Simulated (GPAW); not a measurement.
# Real and imaginary parts of ε for GaN

GaN, hexagonal, space group P6₃mc (No. 186); a = 3.197 Å and c = 5.207 Å. The response was computed with LDA in GPAW, with local fields in the random-phase approximation (RPA), on a mesh of 18 × 18 × 12 k-points, with Lorentzian lines of 0.20 eV full width, widened afterwards by a Gaussian of 0.38 eV to dampen the ripples of the k-mesh.

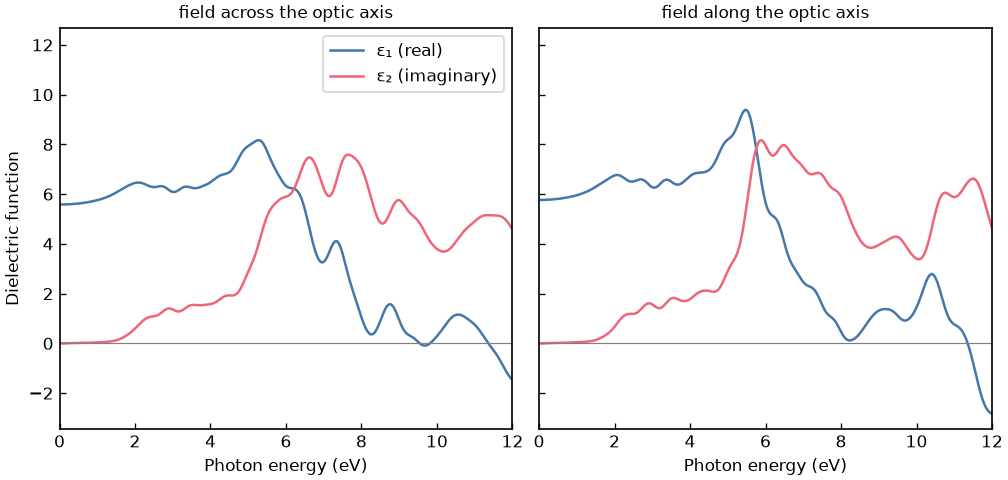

With the ions held still, the dielectric constant at zero frequency is 5.58 with the field across the optic axis; its root, 2.36, is the refractive index between the lattice vibrations and the gap. ε₂ is largest at 7.7 eV (7.59) and almost as large at 6.6 eV, with further clear peaks at 9.0 and 11.3 eV. With the field along the optic axis, ε₁ starts from 5.76 (an index of 2.40). ε₂ is largest at 5.9 eV, where it reaches 8.16, with a further clear peak at 11.5 eV. ε₁ turns negative at 11.4 eV. The smallest vertical gap on the mesh is 1.83 eV.

Weak waves in the curves can still stem from the k-mesh. The attraction between electron and hole is left out; it would move strength to lower energies. LDA as a rule gives too small a gap, so direct absorption probably starts at a higher energy in the real crystal.

Wall times in the study that this comes from, which may hold more runs than are used here (GPAW, LDA, GaN, 4 atoms, cutoff 450 eV), all on 1 thread of Intel Xeon 6975P-C (Granite Rapids), shared host:

| run | k-mesh | local-field cutoff | wall time |
| --- | --- | --- | --- |
| SCF | 9×9×5 | – | 6.5 s |
| states at fixed density | 18×18×12 | – | 2 min |
| dielectric function | 18×18×12 | 120 eV | 23 s |

Each time is that of one step. Some steps read the files of earlier runs, which need not all be listed here.
